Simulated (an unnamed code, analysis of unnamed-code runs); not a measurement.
# F_O in LaVO4 (I4_1/amd), charge +1, part 2 of 2

Wanted: the geometry of F_O at charge +1 in LaVO4 (I4_1/amd), and the states that it brings. We take a cell of 48 host atoms with 1 O taken out and 1 F put in.

unnamed code; plane-wave PAW DFT, PBEsol; relaxation and single points of a defect supercell at fixed charge in a uniform background.

So far: The structure; Relaxing the atoms, PBEsol.

### 3. Levels and charges at this geometry

Level of this step: plane-wave PAW DFT, PBEsol; single point of a charged defect supercell on the structure relaxed with PBEsol (unnamed code).

This run also reports how far each state near the gap is spread.

Input file qp1.point/input.yaml:

```yaml
crystal:
  checkpoint: "../qp1.relax_smeared.run"
  host: checkpoint
total_charge: 1
basis:
  ecutwfc: 420
  xc_grid: 2
hamiltonian:
  xc: pbesol
kpoints:
  mp_grid: { grid: [1, 1, 1] }
scf:
  occupations: { method: fermi_dirac, width: 0.01 }
  max_iter: 100
output:
  forces: true
  eigenvalues: true
  charged_corrections:
    epsilon: [3.93, 3.93, 4.89]
    static_epsilon: [10.91, 10.91, 15.55]
    defect_position: [0.620251, 0.297739, 0.702261]
  eigenstates: { localisation: true }
  populations: true
  band_densities: [{ bands: [v1, v1] }, { bands: [c1, c1] }]
  write_density: true
  write_potential: true
  volumetric_format: npy
checkpoint:
  read: "../qp1.relax_smeared.run"
  write: "../qp1.point.run"
  compress: false
  write_wavefunctions: false
  write_every: 100000
```

Command:

```
$ dft run input.yaml --threads 4 --pin off --max-ram 7536MiB --backend cpu --events-out ev --progress --plain --runs-dir out
```

Numbers of over 12 decimals in the logs are rounded to 6 here.

The program printed:

```text
[...]
crystal.checkpoint: the structure is that of <dir>, a `relax` run, at its step 9: its result, under pbesol at a charge of 1 e; 48 atoms read, 0 with a starting moment; crystal.structure_sha256 for this input is
La: projections on atomic orbitals take those of the free atom [Kr 4d10] 4f0 5s2 5p6 5d1 6s2, of charge +0.00 (hamiltonian.pseudopotentials.projection_atoms); the dataset's partial waves leave at most 1.9e-5 of an orbital's norm unspanned inside its sphere
[...]
Crystal: 48 atoms, lattice volume = 716.706 Å³
Basis set: ecut = 420 eV, 14005 PW (Γ), exchange–correlation on 144×144×144 points (8 copies of the dense FFT grid, shifted against one another)
Bands: 240, of which v1, the nominal top of the filled ones, is band 192 counted from 1 (191 counted from 0)
Symmetry: 1 space group operations
[...]
k-points: 1
[...]
Stability of the state it starts from, as read at its close in the unpolarized treatment: not read negative (Ritz values of 1 − χ₀K, real part plus size of imaginary part, from 1.1 to 1.3, by its mixing steps under no symmetry)
[...]
SCF iter   1: F=—  HF=-90633.749839 eV  |F-HF|=—  |Δ(HF+E_count)|=         —  Δρ=2.24e-6  dr2=3.43e-8  ethr=2.82e-11  ⟨swp⟩=5.0  Hψ=601  notcnv=0
[...]
SCF iter   2: F=-90633.749839 eV  HF=-90633.749839 eV  |F-HF|=7.25e-9  |Δ(HF+E_count)|=   1.02e-8  Δρ=1.30e-6  dr2=1.69e-8  ethr=8.93e-12  ⟨swp⟩=8.0  Hψ=1373  notcnv=0
SCF 1 converged in 2 iterations: F = -90633.749839 eV  dr2 = 1.69e-8
[...]
SCF converged after 2 iterations
Free energy (F): -90633.749839 eV
[...]
Internal energy: -90633.749839 eV  (E = F + TS)
E sigma→0 (E₀):  -90633.749839 eV
Fermi energy:    7.356735 eV
[...]
--- Forces (eV/Å), atoms counted from 1 ---
  atom   1  La     0.00016025     0.00262055     0.00199915
  atom   2  La     0.00095476    -0.00034257     0.00050516
  atom   3  La     0.00013874    -0.00545899    -0.00086643
  [... 4 atoms left out ...]
  atom   8  La    -0.00026103     0.00370207     0.00565439
  [... 2 atoms left out ...]
  atom  11  V     -0.00020859     0.00476898    -0.00417112
  [... 8 atoms left out ...]
  atom  20  O     -0.00001386    -0.00073243     0.00079871
  [... 2 atoms left out ...]
  atom  23  O      0.00036457    -0.00240542     0.00494955
  [... 2 atoms left out ...]
  atom  26  O     -0.00055828    -0.00207720     0.00490817
  [... 9 atoms left out ...]
  atom  36  O      0.00189843    -0.00021774     0.00175905
  [... 2 atoms left out ...]
  atom  39  F      0.00019777    -0.00164163    -0.00442083
  [... 4 atoms left out ...]
  atom  44  O     -0.00022242     0.00060705     0.00055785
  [... 2 atoms left out ...]
  atom  47  O     -0.00207094    -0.00006621     0.00210465
  [... 1 atom left out ...]
  max |Σ_I F_I| component: 5.46e-5 eV/Å
[...]
F Makov-Payne    = n/a  (the rows are of the electrons' constant alone; dft place-levels tells what screens the charge)
[...]
--- Band table (eV) ---
[...]
--- Löwdin populations: 48 sites ---
  site symbol       q [e]
     0     La      9.9932
     1     La      9.9968
     2     La      9.9892
  [... 4 atoms left out ...]
     7     La      9.9861
  [... 2 atoms left out ...]
    10      V     11.6164
  [... 8 atoms left out ...]
    19      O      6.5462
  [... 2 atoms left out ...]
    22      O      6.4695
  [... 2 atoms left out ...]
    25      O      6.4696
  [... 9 atoms left out ...]
    35      O      6.5443
  [... 2 atoms left out ...]
    38      F      7.3709
  [... 4 atoms left out ...]
    43      O      6.4911
  [... 2 atoms left out ...]
    46      O      6.5442
  [... 1 atom left out ...]
  spilling = 0.002966 (of n_electrons = 384.000000)
--- Band densities, each state counted as filled ---
  window                                       electrons  max residual (eV)  cut levels
  bands: [v1, v1]                               2.000000             2.5e-9           0
  bands: [c1, c1]                               2.000000             3.8e-5           0
```

Wall time 4 s (4 threads of Arm Neoverse V2, shared host); peak memory 0.92 GiB; 14 s of CPU time.

From eigenstates.tsv, first k-point; energies on the run's zero. The participation number counts the atoms that a state is spread over, of 48; bands count from 0.

```
spin  band  energy (eV)  occupation  participation  largest share on  share
both   186        5.656        2.00           11.2               O29   0.12
both   187        5.689        2.00           10.7               O34   0.12
both   188        5.709        2.00            9.9               O22   0.14
both   189        5.720        2.00           10.0               O38   0.13
both   190        5.766        2.00           10.4               O41   0.11
both   191        5.915        2.00           28.1               O20   0.06
both   192        8.798        0.00            4.7               V11   0.44
both   193        8.982        0.00            2.3               V11   0.64
both   194        9.238        0.00           10.6               V11   0.20
both   195        9.634        0.00            3.5               V11   0.52
both   196        9.673        0.00            4.2                V9   0.47
```

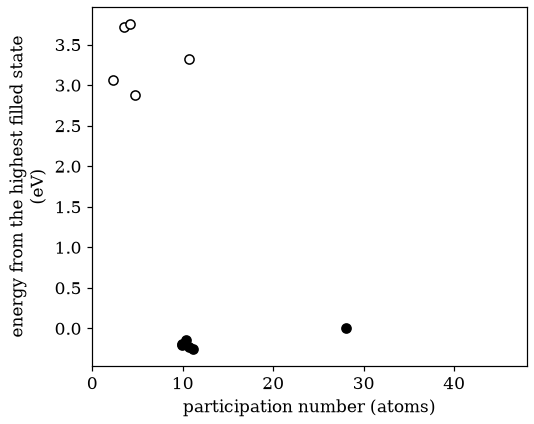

States next to the filling edge at the first k-point: energy against spread. Filled marks are occupied, open marks empty.

Under PBEsol at the zone centre alone, the highest filled state is spread over 28 of 48 atoms, and the lowest empty one, 2.88 eV above it, is spread over 5 of 48 atoms.

Valence electrons by atom (Löwdin), nearest atoms first, with the excess over far atoms of the same element, which can also hold differences between inequivalent host sites (the log counts sites from 0):

```
atom  distance from the centre (Å)  electrons  excess
 F39                          0.05      7.371       -
 V11                          1.79     11.616  -0.040
 La3                          2.57      9.989  -0.006
 La8                          2.60      9.986  -0.009
 O44                          2.62      6.491  -0.036
 O20                          2.87      6.546   0.019
 O23                          2.90      6.470  -0.058
 O26                          2.90      6.470  -0.058
```

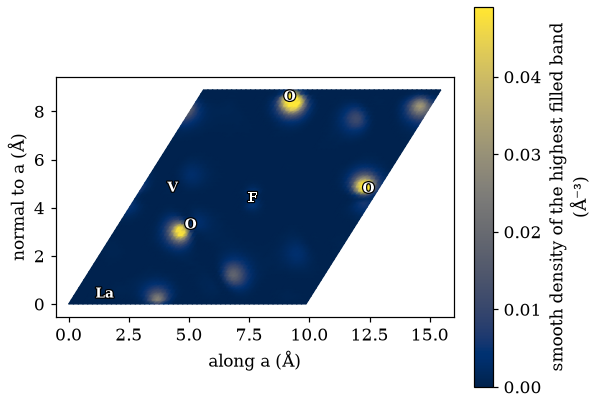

Smooth density of the highest filled band in the ac plane at fractional y = 0.298, through the centre, with atoms of La and V and O and F within 0.45 Å of it.

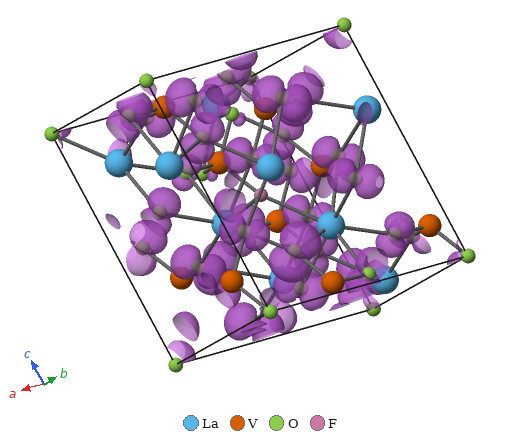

Surface of smooth density of the highest filled band = 0.01 Å⁻³, which holds about 70 % of the integral of its size. Bonds to atoms that aren't drawn are left out.

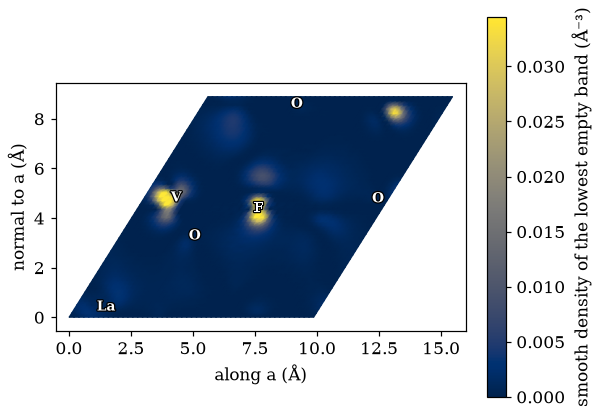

Smooth density of the lowest empty band in the ac plane at fractional y = 0.298, through the centre, with atoms of La and V and O and F within 0.45 Å of it.

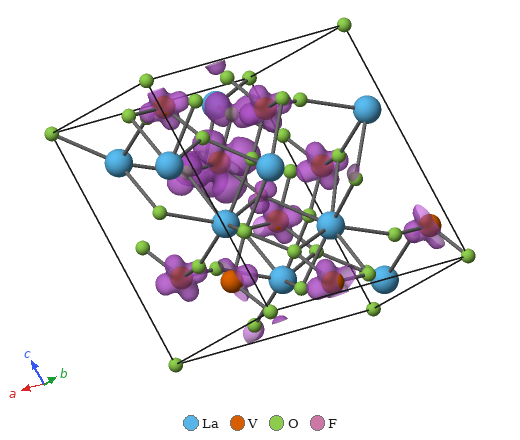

Surface of smooth density of the lowest empty band = 0.017 Å⁻³, which holds about 70 % of the integral of its size. Bonds to atoms that aren't drawn are left out.

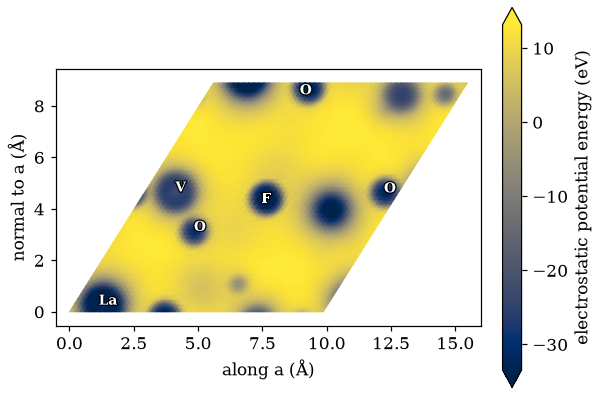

Electrostatic potential energy in the ac plane at fractional y = 0.298, through the centre, with atoms of La and V and O and F within 0.45 Å of it. With pseudopotentials it is smooth inside the atoms' cores, unlike the true potential.

From the caveats of place-levels on the PBEsol run of this state at the zone centre alone, each cut to its opening words:

- charge +1: it parts from the run at its places by a charge that spreads by about 2.6 Å along one vector (1.4 Å or more is wide), by its potential at epsilon [3.93, 3.93, [...]
- charge +1: its only k-point is the zone centre, where a defect's energies can be off by tenths of an eV or more
- charge +1: the far atoms show a dipole or second moment of the defect's charge, for which the correction takes or leaves out 0.074 eV: further moments aren't read, and [...]
- charge +1: its displacements don't fall off away from the defect: farther atoms stand 0.01 Å off the host's places

### 4. Summary of results

```json
{
  "charge": "+1",
  "total moment": "none, the run has no spin polarisation",
  "energy gained in the first finished relaxation of this state as set up": "1.59 eV, from the randomly displaced start",
  "largest displacement from the ideal sites": "0.12 Å",
  "neighbours of F39": "V 1.82, La 2.53, La 2.63, O 2.67, O 2.86, O 2.91, O 2.91 Å",
  "move of F39 off its site": "0.05 Å",
  "highest filled state at the first k-point": "spread over 28 of 48 atoms",
  "lowest empty state at the first k-point": "2.88 eV above it, spread over 5 of 48 atoms"
}
```

In words: At charge +1 the cell relaxes by 1.59 eV from its start (a figure that depends in part on that start) in its first finished relaxation; after the last one (PBEsol) atoms stand up to 0.12 Å from the ideal sites; at the first k-point the highest filled state is spread over 28 of 48 atoms and the lowest empty one lies 2.88 eV above it. place-levels (PBEsol) holds charge +1 at 0 μB, and puts (+1/0) at 2.64 eV above the valence top, with a gap of 3.04 eV. The energy fell by 1.586 eV from the randomly displaced start; against the sites as typed, La3 ends farthest off, by 0.12 Å, once the mean shift is taken out. Against a neutral run at the same places, place-levels reads the difference in charge as wide (2.57 Å where it is widest against the cell, wide from 1.41 Å); the carrier so read can be that of either run. Keep in mind: sampling at the zone centre alone can move energies of charged and open-shell states by tenths of an eV or more in cells of this size; PBEsol makes the gap too small and tends to spread out bound carriers; spin–orbit coupling, which can matter with heavy atoms, is left out.

[Logs are printed without paths, hosts, clocks, repeated set-up lines and the standing remarks that a program may print on its own settings, such as how far it seeks lower states.]

[Hosts, paths, dates, database ids (printed as entryN), source tags and the programs' standing remarks are cut or masked in the printed files.]

[A defect's name tells the site on which it was built; relaxed atoms can leave that site.]

[For some hosts the program warned that the k-mesh of the response run may be too coarse for force constants and the static dielectric constant; such warnings are not shown here.]
